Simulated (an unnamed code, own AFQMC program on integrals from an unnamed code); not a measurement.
# TiSi (singlet): quantum Monte Carlo beside coupled cluster at distance Ti1–Si2 = 3.578 Å, def2-SVP, part 2 of 2

unnamed code, Gaussian basis, and an in-house AFQMC program on its integrals; all values are calculated; def2-SVP, frozen cores.

### 10 Phaseless AFQMC, single-determinant trial on RHF

It reads the integrals that the CCSD(T) run on this determinant wrote.

Launch:

```sh
afqmc ham --method phaseless --trial hf --walkers 120 --populations 1 --least-time 40 --time-step 0.005 --steps-per-block 20 --equilibration-blocks 160 --max-blocks 600 --target-error 0.00204 --factor-cut 1e-05 --seed 4382 --taylor-order 6
```

Standard output:

```text
orbitals 35  electrons 4 4  factors 266 of 516
reference energy -1136.89696722 Eh
energy of the start -1136.896967 Eh
 block  time / (1/Eh)  mean weight  energy / Eh
     1     0.100  1.0000  -1136.911806
     2     0.200  1.0002  -1136.925226
     3     0.300  1.0008  -1136.935895
     4     0.400  1.0007  -1136.943540
     5     0.500  1.0007  -1136.954330
     6     0.600  1.0001  -1136.960386
     7     0.700  0.9999  -1136.966619
     8     0.800  1.0008  -1136.970093
     9     0.900  0.9999  -1136.973087
    10     1.000  0.9997  -1136.975645
    20     2.000  1.0001  -1137.012576
    39     3.900  0.9997  -1137.037801
    58     5.800  0.9995  -1137.030307
    77     7.700  1.0004  -1137.044084
    96     9.600  0.9998  -1137.046272
   115    11.500  0.9991  -1137.093344
   134    13.400  1.0006  -1137.042349
   153    15.300  1.0030  -1137.041721
   172    17.200  1.0004  -1137.051561
   191    19.100  1.0012  -1137.074746
   210    21.000  0.9993  -1137.039198
   229    22.900  1.0010  -1137.036939
   248    24.800  1.0012  -1137.080031
   267    26.700  1.0011  -1137.079230
   286    28.600  1.0009  -1137.143077
   305    30.500  0.9999  -1137.048958
   324    32.400  1.0005  -1137.080229
   343    34.300  1.0005  -1137.081269
   362    36.200  0.9975  -1137.117833
   381    38.100  1.0002  -1137.084116
   400    40.000  1.0006  -1137.077675
   419    41.900  1.0002  -1137.053248
   438    43.800  0.9996  -1137.063615
   457    45.700  0.9996  -1137.043945
   476    47.600  1.0002  -1137.049379
   495    49.500  1.0013  -1137.072826
   514    51.400  1.0012  -1137.091080
   533    53.300  1.0005  -1137.069874
   552    55.200  1.0001  -1137.037683
   571    57.100  0.9975  -1137.027316
   590    59.000  1.0012  -1137.058259
   609    60.900  0.9982  -1137.082435
   628    62.800  0.9990  -1137.066569
   647    64.700  0.9985  -1137.078018
   666    66.600  1.0000  -1137.056127
   685    68.500  1.0005  -1137.113391
   704    70.400  1.0005  -1137.036777
   723    72.300  0.9984  -1137.057436
   742    74.200  0.9998  -1137.040233
blocks merged  error / Eh  count
     1  0.001164  600
     2  0.001462  300
     4  0.001865  150
     8  0.002279  75
    16  0.002843  37
    32  0.003600  18
    64  0.004177  9
energy -1137.069885 +/- 0.003600 Eh
```

Energy -30941.2478 ± 0.0980 eV. The run doesn't count as converged. Caveats: constraint bias not in the error; error not settled; error above the target; other amplitudes.

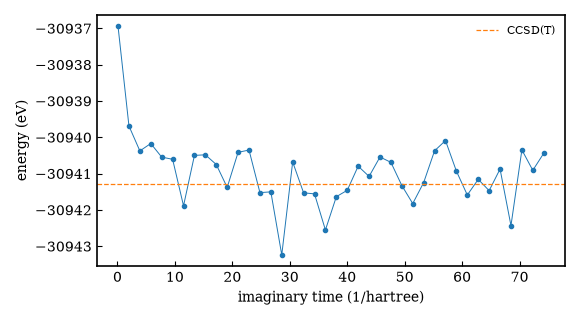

Block energies along the walk.

### 11 UHF

Contents of in.yaml:

```yaml
crystal:
  periodic: [false, false, false]
  atoms:
    - {symbol: Ti, position_ang: [0.000000, 0.000000, 0.000000]}
    - {symbol: Si, position_ang: [0.000000, 0.000000, 3.578000]}
basis:
  gaussian: {orbitals: def2-SVP}
magnetization: {spin_polarized: true, initial_magnetization: 0}
hamiltonian: {xc: hf}
output: {orbitals: {seedname: orbitals}}
```

Launch:

```sh
dft run in.yaml --threads 1 --pin off --events-out ev --progress --plain --max-ram 1382MiB
```

Standard output (excerpt; [...] marks lines left out):

```text
Functional definition: HF
  name "HF"
  cite "Fock, Z. Phys. 61, 126 (1930) doi:10.1007/BF01340294"
  parent pbe
[...]
516 factors; integrals over basis functions are off by at most 3.7e-4 eV
[...]
mean field -30940.93159551 eV, -1137.0582636182 hartree, gradient 1.7e-6 eV, S^2 2.664240; 23 other end points of the search recorded, 0 dependent functions left out
reference -30940.93159551 eV, -1137.0582636182 hartree; 18, 18 occupied and 31, 31 virtual orbitals, 516 factors
Total energy: -30940.93159551 eV, -1137.0582636182 hartree
```

Wall time 17 s (1 thread of Arm Neoverse V1, shared host).

From the report: ⟨S²⟩ of the determinant 2.664 (pure singlet: 0.00). The determinant is far from a pure spin state, so its energy mixes those of several spin states (harmless only where they are near-degenerate, as at dissociation).

### 12 CCSD(T) on UHF

Changes to in.yaml since step 11:

```diff
@@ -8,3 +8,2 @@
 magnetization: {spin_polarized: true, initial_magnetization: 0}
-hamiltonian: {xc: hf}
-output: {orbitals: {seedname: orbitals}}
+correlation: {method: ccsd_t, electrons: outside_noble_gas, hamiltonian_folder: ham}
```

Launched as before.

Standard output (excerpt; [...] marks lines left out):

```text
Functional definition: HF
  name "HF"
  cite "Fock, Z. Phys. 61, 126 (1930) doi:10.1007/BF01340294"
  parent pbe
[...]
516 factors; integrals over basis functions are off by at most 3.7e-4 eV
[...]
mean field -30940.93159551 eV, -1137.0582636182 hartree, gradient 2.4e-6 eV, S^2 2.664240; 52 other end points of the search recorded, 0 dependent functions left out
determinant -30940.93159551 eV, -1137.0582636182 hartree, with singles and doubles -30943.52654350 eV, -1137.1536261981 hartree
determinant -30940.92808427 eV, -1137.0581345824 hartree, with singles and doubles -30943.52807567 eV, -1137.1536825040 hartree
determinant -30940.91772226 eV, -1137.0577537857 hartree, with singles and doubles -30943.53496358 eV, -1137.1539356302 hartree
determinant -30940.41438846 eV, -1137.0392566098 hartree, with singles and doubles -30943.26177755 eV, -1137.1438962289 hartree
[...]
determinant -30940.41336284 eV, -1137.0392189189 hartree, with singles and doubles -30943.26257297 eV, -1137.1439254600 hartree
determinant -30940.40809235 eV, -1137.0390252319 hartree, with singles and doubles -30943.25834624 eV, -1137.1437701305 hartree
determinant -30940.40622174 eV, -1137.0389564883 hartree, with singles and doubles -30943.25991406 eV, -1137.1438277469 hartree
determinant -30940.08747391 eV, -1137.0272427217 hartree, with singles and doubles -30943.15770708 eV, -1137.1400717096 hartree
14 core orbitals not correlated: weight in the atoms' cores, before any rotation towards them, 1.000 or more for the frozen orbitals, at most 0.000 for the correlated occupied ones
reference -30940.91772226 eV, -1137.0577537857 hartree; 4, 4 occupied and 31, 31 virtual orbitals, 516 factors
second order -1.83266755 eV of doubles, -0.00000000 eV of singles
cycle   1  -2.62976273 eV  change   -4.6e-7 eV  update   2.1e-6
perturbative correction -0.10214598 eV, -0.0037537954 hartree
Total energy: -30943.64963096 eV, -1137.1581495787 hartree
```

Run time: 87 s. Hardware: 1 thread of Arm Neoverse V1, shared host.

From the report: ⟨S²⟩ of the determinant 2.639 (pure singlet: 0.00); correlation -2.7319 eV; T1 0.074; largest double amplitude 0.15. The determinant is far from a pure spin state, so its energy mixes those of several spin states (harmless only where they are near-degenerate, as at dissociation).

This run also writes the integrals to the folder ham.

### 13 Phaseless AFQMC, CISD trial on UHF

It reads the integrals that the CCSD(T) run on this determinant wrote.

Launch:

```sh
afqmc ham --method phaseless --trial cisd --walkers 60 --populations 1 --least-time 40 --time-step 0.005 --steps-per-block 50 --equilibration-blocks 40 --max-blocks 300 --target-error 0.00068 --factor-cut 1e-05 --start spin_pure --seed 7608 --release-times 0.24,0.6,1.2,2,3,4.2 --release-step 0.04 --release-every 4 --taylor-order 6
```

Standard output:

```text
orbitals 35  electrons 4 4  factors 266 of 516
reference energy -1137.05775379 Eh
CCSD correlation -0.09664202 Eh in 25 cycles, weight of the determinant in the CISD state 0.8011
energy of the start -1137.142114 Eh
 block  time / (1/Eh)  mean weight  energy / Eh
     1     0.250  1.0001  -1137.145444
     2     0.500  1.0003  -1137.148550
     3     0.750  1.0003  -1137.151559
     4     1.000  1.0000  -1137.152460
     5     1.250  0.9985  -1137.153975
     6     1.500  0.9997  -1137.154923
     7     1.750  0.9995  -1137.153937
     8     2.000  1.0005  -1137.154330
     9     2.250  1.0011  -1137.152299
    10     2.500  1.0007  -1137.152490
    11     2.750  0.9986  -1137.154926
    16     4.000  1.0007  -1137.155572
    21     5.250  0.9994  -1137.158692
    26     6.500  1.0017  -1137.159402
    31     7.750  1.0003  -1137.162264
    36     9.000  1.0016  -1137.159222
    41    10.250  0.9998  -1137.161100
    46    11.500  1.0008  -1137.157278
    51    12.750  1.0030  -1137.160451
    56    14.000  0.9998  -1137.156309
    61    15.250  0.9992  -1137.158284
    66    16.500  1.0016  -1137.155277
    71    17.750  0.9999  -1137.154394
    76    19.000  1.0000  -1137.158513
    81    20.250  1.0005  -1137.162287
    86    21.500  1.0032  -1137.160522
    91    22.750  0.9963  -1137.147967
    96    24.000  0.9973  -1137.161598
   101    25.250  0.9995  -1137.162246
   106    26.500  1.0011  -1137.157164
   111    27.750  0.9987  -1137.160545
   116    29.000  0.9994  -1137.164624
   121    30.250  1.0013  -1137.152999
   126    31.500  1.0008  -1137.154087
   131    32.750  1.0009  -1137.164071
   136    34.000  1.0028  -1137.159224
   141    35.250  0.9997  -1137.155992
   146    36.500  0.9995  -1137.160844
   151    37.750  1.0004  -1137.159057
   156    39.000  1.0007  -1137.154231
   161    40.250  1.0001  -1137.157052
   166    41.500  1.0036  -1137.162546
   171    42.750  1.0011  -1137.156810
   176    44.000  1.0023  -1137.160661
   181    45.250  0.9893  -1137.151088
   186    46.500  1.0020  -1137.158161
   191    47.750  1.0011  -1137.152891
   196    49.000  0.9992  -1137.154230
blocks merged  error / Eh  count
     1  0.000320  160
     2  0.000390  80
     4  0.000422  40
     8  0.000470  20
    16  0.000540  10
released: time / (1/Eh)  energy / Eh  error  mean overlap
  0.24  -1137.156914  0.000532  0.9979
  0.60  -1137.157540  0.000968  0.9868
  1.20  -1137.159892  0.000880  0.9834
  2.00  -1137.160615  0.001473  0.9897
  3.00  -1137.160979  0.003098  0.9818
  4.20  -1137.163586  0.006192  0.9064
energy -1137.157402 +/- 0.000470 Eh
```

Energy -30943.6293 ± 0.0128 eV. Caveats: constraint bias not in the error.

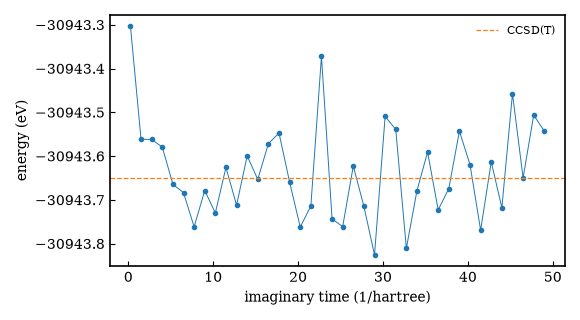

Block energies along the walk.

### 14 Phaseless AFQMC, single-determinant trial on UHF

It reads the integrals that the CCSD(T) run on this determinant wrote.

Launch:

```sh
afqmc ham --method phaseless --trial hf --walkers 120 --populations 1 --least-time 40 --time-step 0.005 --steps-per-block 20 --equilibration-blocks 160 --max-blocks 600 --target-error 0.00204 --factor-cut 1e-05 --start spin_pure --seed 4382 --taylor-order 6
```

Standard output:

```text
orbitals 35  electrons 4 4  factors 266 of 516
reference energy -1137.05775379 Eh
CCSD correlation -0.09664202 Eh in 25 cycles, weight of the determinant in the CISD state 0.8011
energy of the start -1137.062686 Eh
 block  time / (1/Eh)  mean weight  energy / Eh
     1     0.100  1.0000  -1137.074078
     2     0.200  1.0005  -1137.084066
     3     0.300  1.0006  -1137.092047
     4     0.400  1.0006  -1137.097237
     5     0.500  1.0005  -1137.106275
     6     0.600  1.0002  -1137.112473
     7     0.700  0.9999  -1137.117317
     8     0.800  1.0008  -1137.120001
     9     0.900  0.9995  -1137.123630
    10     1.000  1.0003  -1137.124478
    15     1.500  0.9998  -1137.137290
    29     2.900  1.0002  -1137.151646
    43     4.300  0.9998  -1137.161739
    57     5.700  0.9992  -1137.162594
    71     7.100  1.0004  -1137.160800
    85     8.500  0.9992  -1137.161193
    99     9.900  1.0005  -1137.167653
   113    11.300  0.9993  -1137.167376
   127    12.700  1.0018  -1137.155991
   141    14.100  1.0010  -1137.164982
   155    15.500  1.0008  -1137.154761
   169    16.900  1.0027  -1137.158153
   183    18.300  1.0013  -1137.153189
   197    19.700  0.9997  -1137.168634
   211    21.100  1.0009  -1137.161558
   225    22.500  1.0008  -1137.178284
   239    23.900  1.0003  -1137.149282
   253    25.300  1.0005  -1137.147886
   267    26.700  1.0006  -1137.155396
   281    28.100  0.9989  -1137.136685
   295    29.500  1.0014  -1137.165832
   309    30.900  0.9991  -1137.153430
   323    32.300  1.0005  -1137.152532
   337    33.700  1.0000  -1137.153887
   351    35.100  0.9991  -1137.173658
   365    36.500  0.9993  -1137.145600
   379    37.900  1.0009  -1137.153635
   393    39.300  0.9996  -1137.146234
   407    40.700  1.0012  -1137.157888
   421    42.100  1.0004  -1137.151038
   435    43.500  1.0007  -1137.169866
   449    44.900  1.0000  -1137.163599
   463    46.300  1.0003  -1137.147838
   477    47.700  1.0014  -1137.155311
   491    49.100  1.0009  -1137.160564
   505    50.500  1.0026  -1137.170133
   519    51.900  1.0019  -1137.168562
   533    53.300  0.9990  -1137.139446
   547    54.700  1.0011  -1137.152372
blocks merged  error / Eh  count
     1  0.000513  400
     2  0.000685  200
     4  0.000916  100
     8  0.001197  50
    16  0.001491  25
    32  0.001774  12
energy -1137.156803 +/- 0.001491 Eh
```

Energy -30943.6130 ± 0.0406 eV. Caveats: constraint bias not in the error.

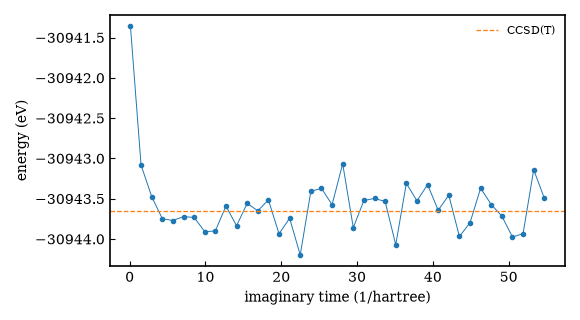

Block energies along the walk.

### 15 AFQMC on the ladder

On the UHF determinant, counted from CCSD(T) (a yardstick, not exact):

```csv
level,energy (eV),from CCSD(T) (kJ/mol),statistical error (kJ/mol)
HF,-30940.9177,+263.6,
MP2,-30942.7504,+86.8,
CCSD,-30943.5475,+9.9,
CCSD(T),-30943.6496,0.0,
"Phaseless AFQMC, CISD trial, step 0.005, 60 walkers",-30943.6293,+2.0,1.2
"Phaseless AFQMC, single-determinant trial, step 0.005, 120 walkers",-30943.6130,+3.5,3.9
```

The functionals' totals stand on their own zeros and serve differences with other points: PBE -30970.814 eV; r2SCAN -30979.444 eV; PBE0 -30972.361 eV; B3LYP -30982.104 eV; B2PLYP -30970.943 eV.

### 16 Summary of results

The summary covers parts 1 to 2.

| quantity | value |
| --- | --- |
| Phaseless AFQMC, CISD trial on UHF from CCSD(T) | +2.0 ± 1.2 kJ/mol |
| Phaseless AFQMC, single-determinant trial on UHF from CCSD(T) | +3.5 ± 3.9 kJ/mol |

**Reading.** On UHF the phaseless walk with the CISD trial lies +2.0 kJ/mol from CCSD(T), within three error bars. Error bars are statistical and leave out the constraint, the time step and what remains of the start.
